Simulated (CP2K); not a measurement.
Input file:

```
&GLOBAL
  PROJECT mo_workfunction
  RUN_TYPE ENERGY_FORCE
  PRINT_LEVEL LOW
&END GLOBAL
&FORCE_EVAL
  METHOD QS
  &DFT
    BASIS_SET_FILE_NAME BASIS_MOLOPT_UZH
    POTENTIAL_FILE_NAME POTENTIAL_UZH
    &MGRID
      CUTOFF 450
      REL_CUTOFF 60
      NGRIDS 5
    &END MGRID
    &QS
      METHOD GPW
      EPS_DEFAULT 1.0E-10
    &END QS
    &KPOINTS
      SCHEME MONKHORST-PACK 9 9 1
      GAMMA_CENTERED T
      SYMMETRY T
      SYMMETRY_BACKEND SPGLIB
    &END KPOINTS
    &SCF
      SCF_GUESS ATOMIC
      EPS_SCF 1.0E-6
      MAX_SCF 100
      ADDED_MOS 36
      CHOLESKY OFF
      EPS_EIGVAL 1.0E-7
      &DIAGONALIZATION ON
        ALGORITHM STANDARD
      &END DIAGONALIZATION
      &MIXING ON
        METHOD BROYDEN_MIXING
        ALPHA 0.2
        BETA 1.5
        NBUFFER 8
      &END MIXING
      &SMEAR ON
        METHOD FERMI_DIRAC
        ELECTRONIC_TEMPERATURE [K] 580.226
      &END SMEAR
    &END SCF
    &XC
      &XC_FUNCTIONAL
        &GGA_X_PBE
        &END GGA_X_PBE
        &GGA_C_PBE
        &END GGA_C_PBE
      &END XC_FUNCTIONAL
    &END XC
    &PRINT
      &KPOINTS ON
      &END KPOINTS
      &MULLIKEN ON
      &END MULLIKEN
      &MO ON
        ENERGIES T
        OCCUPATION_NUMBERS T
        &EACH
          QS_SCF 0
        &END EACH
        ADD_LAST NUMERIC
      &END MO
      &LOWDIN ON
      &END LOWDIN
      &HIRSHFELD ON
        SHAPE_FUNCTION DENSITY
      &END HIRSHFELD
      &E_DENSITY_CUBE ON
        STRIDE 1
      &END E_DENSITY_CUBE
      &V_HARTREE_CUBE ON
        STRIDE 1
      &END V_HARTREE_CUBE
      &ELF_CUBE ON
        STRIDE 1
      &END ELF_CUBE
    &END PRINT
  &END DFT
  &SUBSYS
    &CELL
      A 2.8496403282 0.0000000000 0.0000000000
      B 0.0000000000 2.8496403282 0.0000000000
      C 0.0000000000 0.0000000000 25.0750000000
      PERIODIC XYZ
    &END CELL
    &COORD
      SCALED
      Mo  0.5000000000 0.5000000000 0.2991026919
      Mo  0.0000000000 0.0000000000 0.3794616152
      Mo  0.5000000000 0.5000000000 0.4598205384
      Mo  0.0000000000 0.0000000000 0.5401794616
      Mo  0.5000000000 0.5000000000 0.6205383848
      Mo  0.0000000000 0.0000000000 0.7008973081
    &END COORD
    &KIND Mo
      BASIS_SET TZVP-MOLOPT-PBE-GTH-q14
      POTENTIAL GTH-PBE-q14
    &END KIND
    &PRINT
      &ATOMIC_COORDINATES ON
      &END ATOMIC_COORDINATES
      &CELL ON
      &END CELL
    &END PRINT
  &END SUBSYS
  &PRINT
    &FORCES ON
    &END FORCES
  &END PRINT
&END FORCE_EVAL
```

Launched as:

```sh
OMP_NUM_THREADS=1 mpirun -n 2 cp2k.psmp -i mo_workfunction.inp -o mo_workfunction.out
```

Not relaxed (largest force 0.4 eV/Å).

Theory: Kohn-Sham DFT of a periodic cell, PBE, GTH-PBE with UZH-TZVP basis in CP2K.

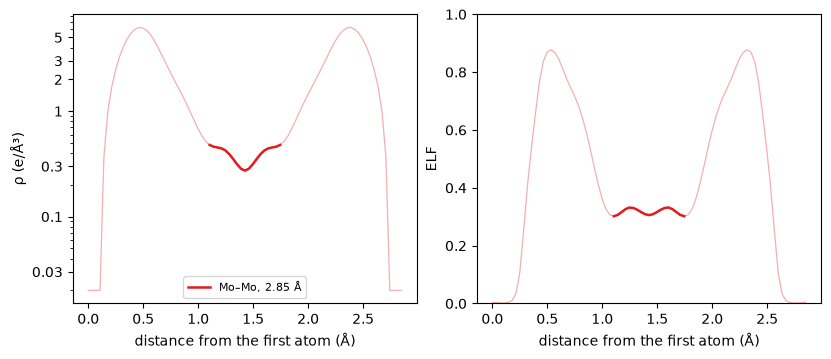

Mo (slab). Valence charge density (pseudo) and ELF along straight lines between neighbouring atoms. Thin, pale parts lie inside the atomic spheres.

The density is the valence pseudo-density of a pseudopotential calculation; it isn't the true density close to the nuclei.

Q: What can be read from the curves?

A: Mo–Mo (2.85 Å): ρ at the midpoint is about 0.27 e/Å³; the ELF is about 0.30 at the midpoint.

Timing: the CP2K run behind this needed 1.8 min (wall time) on 2 MPI ranks of Arm Neoverse V2. The host was shared with other jobs.
